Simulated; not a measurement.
# The crystal structure of SrHfO₃

SrHfO₃ in the orthorhombic space group Imma, a = 5.769 Å, b = 8.100 Å and c = 5.786 Å. The picture shows the structure after relaxing cell and atoms with PBEsol.

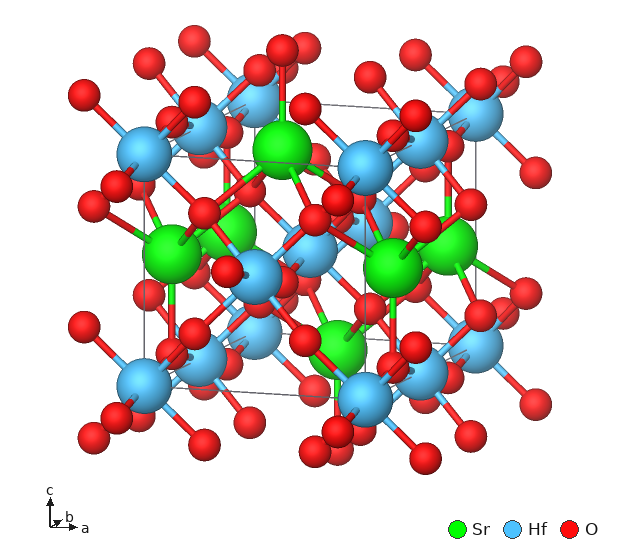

Thin lines mark the conventional cell. Atoms beyond the cell are drawn where they complete the neighbours of those inside.

## Questions

1. How many O atoms surround each Sr, and how far away?
2. How many O atoms surround each Hf, and how are they arranged?

## Answers

1. Five O, 2.49–2.60 Å away.
2. Six O, at the corners of an octahedron, 2.07–2.08 Å away.

Run time: 18 s on 4 threads of Arm Neoverse V1, shared host (cell relaxation, PBEsol, SrHfO3, 10 atoms, k-mesh 6×6×6, cutoff 420 eV).
